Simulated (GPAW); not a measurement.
# A GW run on TlCl (Pm-3m) in GPAW, with inputs changed

What do changed inputs do to GW on TlCl (Pm-3m)?

Main program and level: GPAW 26.7.0; LDA and many-body steps on it, plane waves.

The database entry behind the starting cell differs from later determinations by our own check (0.1 to 0.3 % short, probably kX units), so it need not match the best structure at ambient conditions.

### Step 1. The structure

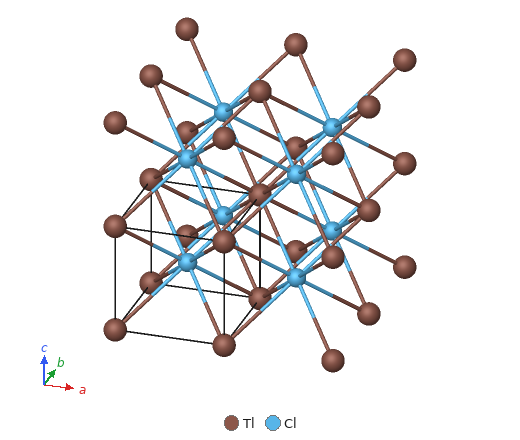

The starting structure, seen from a free direction (thallium brown, chlorine blue). 2×2×2 cells are drawn. Some periodic images of atoms are drawn too.

Coordinates:

```xyz
2
Lattice="3.8340 0.0000 0.0000 0.0000 3.8340 0.0000 0.0000 0.0000 3.8340" Properties=species:S:1:pos:R:3 pbc="T T T"
Tl    0.0000    0.0000    0.0000
Cl    1.9170    1.9170    1.9170
```

The cell and positions come from the Crystallography Open Database and are kept as given unless a step says otherwise. Spin-orbit coupling is left out unless a step names it.

### Step 2. Base

This step: GPAW 26.7.0; G0W0 on LDA, plane waves, PAW.

G0W0 replaces the xc potential by the self-energy, built once from these orbitals. Only a window of levels is corrected, while the sums run over the empty bands that the input names.

File run.py:

```python
import json
import numpy as np
from gpaw.mpi import world
from gpaw.response.g0w0 import G0W0

gw = G0W0('full.gpw',
    filename='gw',
    kpts=[0, 4],
    bands=(8, 12),
    ecut=60,
    nbands=59,
    integrate_gamma='WS',
    ppa=True)
gw.calculate()
res = {mode: {k: v for k, v in r.items() if k != 'sigma_eskwn'}
       for mode, r in gw.all_results.items()}

if world.rank == 0:
    with open('result.json', 'w') as f:
        json.dump(res, f, default=lambda x: x.tolist())
```

On the command line:

```bash
mpirun -n 4 gpaw python run.py
```

Numbers of over 12 decimals in the logs are rounded to 6 here.

Output:

```text
Using integrator: PointIntegrator
FrequencyGridDescriptor(from 0.000+0.000j to 0.000+27.211j eV, 2 points)
Nonperiodic BCs:  [False False False]
Using integrator: PointIntegrator
FrequencyGridDescriptor(from 0.000+0.000j to 0.000+27.211j eV, 2 points)
Nonperiodic BCs:  [False False False]
  ___  _ _ _
 |   || | | |
 | | || | | |
 |__ ||_____|
 |___|

BZ k-points: Symmetries present (total): 48

  [... matrices ...]
64 k-points: 4 x 4 x 4 Monkhorst-Pack grid + [1/8,1/8,1/8]
10 k-points in the irreducible part of the Brillouin zone
       k-points in crystal coordinates                weights
   0:     0.00000000    0.00000000    0.00000000          1/64
   1:     0.25000000    0.00000000    0.00000000          6/64
   2:     0.25000000    0.25000000    0.00000000         12/64
   3:     0.25000000    0.25000000    0.25000000          8/64
   4:     0.50000000    0.00000000    0.00000000          3/64
   5:     0.50000000    0.25000000    0.00000000         12/64
   6:     0.50000000    0.25000000    0.25000000         12/64
   7:     0.50000000    0.50000000    0.00000000          3/64
   8:     0.50000000    0.50000000    0.25000000          6/64
   9:     0.50000000    0.50000000    0.50000000          1/64

Distributing spins, k-points and bands (1 x 2 x 4) over 4 processes
Number of blocks: 1

Quasi particle states:
k-points (IBZ indices): [0, 4]
Band range: (8, 12)
  [... matrices ...]
Computational parameters:
Plane wave cut-off: 60 eV
Number of bands: 59
Coulomb cutoff: None
Broadening: 0.1 eV

fxc modes: GW
Kernel: RPA
Using Godby-Needs plasmon-pole approximation:
  Fitting energy: i*E0, E0 = 1.000 Hartree
Summing all q:

Calculating screened Coulomb potential
No Coulomb truncation
FrequencyGridDescriptor(from 0.000+0.000j to 0.000+27.211j eV, 2 points)
Removing empty qpoint cache files...

Calculating chi0 body with:
    Ground state adapter containing:
    Number of spins: 1
    Number of kpoints: 64
    Number of irreducible kpoints: 10
    Number of completely occupied states: 10
    Number of partially occupied states: 10
    Occupied states memory: 1.220703125 M / cpu

    Linear response parametrization:
    q_c: [0.0, 0.0, 0.0]
    Number of frequency points: 2
    Planewave cutoff: 60.0
    Number of bands: 59
    Number of planewaves: 57
    Broadening (eta): 1e-06
    comm.size: 4
    kncomm.size: 4
    blockcomm.size: 1

    Memory estimate of potentially large arrays:
        chi0_wGG: 0.099152 M / cpu
Integrating chi0 body.

Symmetries of q_c:
    Direct symmetries (Uq -> q): 48
    Indirect symmetries (TUq -> q): 0
In total 48 allowed symmetries.

  [... matrices ...]
10 groups of equivalent kpoints. 84.375% reduction.

Integral kind: response function
Integrating chi0 head and wings.

Symmetries of q_c:
    Direct symmetries (Uq -> q): 48
    Indirect symmetries (TUq -> q): 0
In total 48 allowed symmetries.

  [... matrices ...]
10 groups of equivalent kpoints. 84.375% reduction.

Integral kind: response function wings

Calculating chi0 body with:
    Ground state adapter containing:
    Number of spins: 1
    Number of kpoints: 64
    Number of irreducible kpoints: 10
    Number of completely occupied states: 10
    Number of partially occupied states: 10
    Occupied states memory: 1.220703125 M / cpu

    Linear response parametrization:
[... the further q-points ...]

Results:
f:      Occupation numbers
eps:     KS-eigenvalues [eV]
vxc:     KS vxc [eV]
exx:     Exact exchange [eV]
sigma:   Self-energies [eV]
dsigma:  Self-energy derivatives
Z:       Renormalization factors
qp:      QP-energies [eV]

k-point 0 (0): (0.000, 0.000, 0.000)                GW
band       f     eps     vxc     exx   sigma  dsigma       Z      qp
                                                                   GW
   8   1.000   1.430 -15.960 -20.008   3.383  -0.297   0.771   0.917
   9   1.000   1.430 -15.960 -20.008   3.383  -0.297   0.771   0.917
  10   0.000  10.545 -10.161  -5.264  -3.956  -0.213   0.825  11.321
  11   0.000  10.545 -10.161  -5.264  -3.956  -0.213   0.825  11.321

k-point 1 (4): (0.500, 0.000, 0.000)                GW
band       f     eps     vxc     exx   sigma  dsigma       Z      qp
                                                                   GW
   8   1.000   1.886 -16.985 -20.928   3.345  -0.294   0.773   1.424
   9   1.000   2.965 -17.515 -19.813   2.094  -0.259   0.794   2.803
  10   0.000   4.786 -10.928  -7.035  -2.894  -0.206   0.829   5.614
  11   0.000   9.289 -11.798  -6.634  -3.604  -0.210   0.826  10.579
```

The job ended after 14 s (4 MPI ranks of Intel Xeon 6975P-C (Granite Rapids), shared host; peak memory 1.1 GiB; 54 s of CPU time).

This step gave:

```yaml
g0w0_gap_on_the_points_computed: 2.811 eV
least_direct_g0w0_gap_on_the_computed_points: 2.811 eV
z_at_the_valence_top: 0.7943
z_at_the_conduction_bottom: 0.8293
starting_gap_on_the_mesh: 1.821 eV
k_of_the_valence_top: 0.5, 0, 0
k_of_the_conduction_bottom: 0.5, 0, 0
```

The gap on the mesh goes from 1.82 eV to 2.81 eV, a correction of +0.99 eV.

### Step 3. Fewer bands

Edit run.py of step 2 so:

```diff
@@ -9,4 +9,4 @@
     bands=(8, 12),
-    ecut=60,
-    nbands=59,
+    ecut=80,
+    nbands=14,
     integrate_gamma='WS',
```

On the command line:

```bash
mpirun -n 4 gpaw python run.py
```

Output:

```text
Using integrator: PointIntegrator
FrequencyGridDescriptor(from 0.000+0.000j to 0.000+27.211j eV, 2 points)
Nonperiodic BCs:  [False False False]
Using integrator: PointIntegrator
FrequencyGridDescriptor(from 0.000+0.000j to 0.000+27.211j eV, 2 points)
Nonperiodic BCs:  [False False False]
  ___  _ _ _
 |   || | | |
 | | || | | |
 |__ ||_____|
 |___|

BZ k-points: Symmetries present (total): 48

  [... matrices ...]
64 k-points: 4 x 4 x 4 Monkhorst-Pack grid + [1/8,1/8,1/8]
10 k-points in the irreducible part of the Brillouin zone
       k-points in crystal coordinates                weights
   0:     0.00000000    0.00000000    0.00000000          1/64
   1:     0.25000000    0.00000000    0.00000000          6/64
   2:     0.25000000    0.25000000    0.00000000         12/64
[...]
8:     0.50000000    0.50000000    0.25000000          6/64
   9:     0.50000000    0.50000000    0.50000000          1/64

Distributing spins, k-points and bands (1 x 2 x 4) over 4 processes
Number of blocks: 1

Quasi particle states:
k-points (IBZ indices): [0, 4]
Band range: (8, 12)
  [... matrices ...]
Computational parameters:
Plane wave cut-off: 80 eV
Number of bands: 14
Coulomb cutoff: None
Broadening: 0.1 eV

fxc modes: GW
Kernel: RPA
Using Godby-Needs plasmon-pole approximation:
  Fitting energy: i*E0, E0 = 1.000 Hartree
Summing all q:

Calculating screened Coulomb potential
No Coulomb truncation
FrequencyGridDescriptor(from 0.000+0.000j to 0.000+27.211j eV, 2 points)
Removing empty qpoint cache files...

Calculating chi0 body with:
    Ground state adapter containing:
    Number of spins: 1
    Number of kpoints: 64
    Number of irreducible kpoints: 10
    Number of completely occupied states: 10
    Number of partially occupied states: 10
[...]
Number of frequency points: 2
    Planewave cutoff: 80.0
    Number of bands: 14
    Number of planewaves: 81
    Broadening (eta): 1e-06
    comm.size: 4
    kncomm.size: 4
    blockcomm.size: 1

    Memory estimate of potentially large arrays:
        chi0_wGG: 0.200226 M / cpu
Integrating chi0 body.

Symmetries of q_c:
    Direct symmetries (Uq -> q): 48
    Indirect symmetries (TUq -> q): 0
In total 48 allowed symmetries.

  [... matrices ...]
10 groups of equivalent kpoints. 84.375% reduction.

Integral kind: response function
Integrating chi0 head and wings.

Symmetries of q_c:
    Direct symmetries (Uq -> q): 48
    Indirect symmetries (TUq -> q): 0
In total 48 allowed symmetries.

  [... matrices ...]
10 groups of equivalent kpoints. 84.375% reduction.

Integral kind: response function wings

Calculating chi0 body with:
    Ground state adapter containing:
    Number of spins: 1
    Number of kpoints: 64
    Number of irreducible kpoints: 10
    Number of completely occupied states: 10
    Number of partially occupied states: 10
    Occupied states memory: 1.220703125 M / cpu

    Linear response parametrization:
[... the further q-points ...]

Results:
f:      Occupation numbers
eps:     KS-eigenvalues [eV]
vxc:     KS vxc [eV]
exx:     Exact exchange [eV]
sigma:   Self-energies [eV]
dsigma:  Self-energy derivatives
Z:       Renormalization factors
qp:      QP-energies [eV]

k-point 0 (0): (0.000, 0.000, 0.000)                GW
band       f     eps     vxc     exx   sigma  dsigma       Z      qp
                                                                   GW
   8   1.000   1.430 -15.960 -20.008   4.238  -0.348   0.742   1.571
   9   1.000   1.430 -15.960 -20.008   4.233  -0.348   0.742   1.566
  10   0.000  10.545 -10.161  -5.264  -2.048  -0.185   0.844  12.949
[...]
k-point 1 (4): (0.500, 0.000, 0.000)                GW
band       f     eps     vxc     exx   sigma  dsigma       Z      qp
                                                                   GW
[...]
10   0.000   4.786 -10.928  -7.035  -1.654  -0.200   0.834   6.653
  11   0.000   9.289 -11.798  -6.634  -1.956  -0.204   0.831  11.954
```

Elapsed: 10 s, on 4 MPI ranks; peak memory 1.1 GiB; 40 s of CPU time.

This step gave:

* G0W0 gap on the points computed: 3.141 eV
* least direct G0W0 gap on the computed points: 3.141 eV
* Z at the valence top: 0.7824
* Z at the conduction bottom: 0.8336
* starting gap on the mesh: 1.821 eV
* k of the valence top: 0.5, 0, 0
* k of the conduction bottom: 0.5, 0, 0

### Step 4. Correction for sheets without truncation

Edit run.py of step 3 so:

```diff
@@ -10,5 +10,6 @@
     ecut=80,
-    nbands=14,
-    integrate_gamma='WS',
-    ppa=True)
+    nbands=91,
+    integrate_gamma='sphere',
+    ppa=True,
+    q0_correction=True)
 gw.calculate()
```

On the command line:

```bash
mpirun -n 4 gpaw python run.py
```

Output:

```text
Using integrator: PointIntegrator
FrequencyGridDescriptor(from 0.000+0.000j to 0.000+27.211j eV, 2 points)
Nonperiodic BCs:  [False False False]
Using integrator: PointIntegrator
FrequencyGridDescriptor(from 0.000+0.000j to 0.000+27.211j eV, 2 points)
Nonperiodic BCs:  [False False False]

--- the script ended with ---
AssertionError
```

Run time: 14 s. Hardware: 4 MPI ranks; peak memory 0.57 GiB.

The run stopped with an error after 14 s.

The fault put into this input: correction for sheets without truncation.

### Step 5. The runs together

Times are wall times on 4 MPI ranks of Intel Xeon 6975P-C (Granite Rapids), shared host, good to a factor of about two.

```
        run   mesh  bands  screening cutoff (eV)  DFT gap (eV)  gap on the mesh (eV)  direct (eV)  time
       base  4×4×4     59                     60         1.821                 2.811        2.811  14 s
fewer bands  4×4×4     14                     80         1.821                 3.141        3.141  10 s
```

### Step 6. Outcome

| Quantity | Value |
| --- | --- |
| base | 2.811 eV |
| fewer bands | 3.141 eV |
| known limits | not at the basis limit; no spin-orbit coupling; coarse k mesh |

Fewer bands: +0.330 eV against base (keys changed: ecut_chi and nbands; the shift is their joint effect). Bands and cutoff are finite, so the gap is not at the basis limit. The miss can reach some tenths of an eV and take either sign; the mesh is an error of its own. These stock PAW sets were not made for GW. In the G0W0 runs levels were corrected at 2 k points alone, so a gap called «on the mesh» is the least over those, and an edge elsewhere would be missed. The 4×4×4 mesh is coarse for this cell, which bears on the long-range parts of exchange and screening. Where an edge is built on 6p states of lead, bismuth or thallium, scalar-relativistic gaps usually stand too wide, by a few tenths to over one eV. The many-body steps are scalar-relativistic: spin-orbit coupling is not in them.

[Paths, hosts, dates, memory and timing lines, banners, echoed tables and standing remarks are left out of the program output.]

[Logs are printed without paths, hosts, clocks, repeated set-up lines and the standing remarks that a program may print on its own settings, such as how far it seeks lower states.]

[Runs of the session that timed out or met a known fault of the program may be left out.]

[Hosts, paths, dates, database ids (printed as entryN), source tags and the programs' standing remarks are cut or masked in the printed files.]
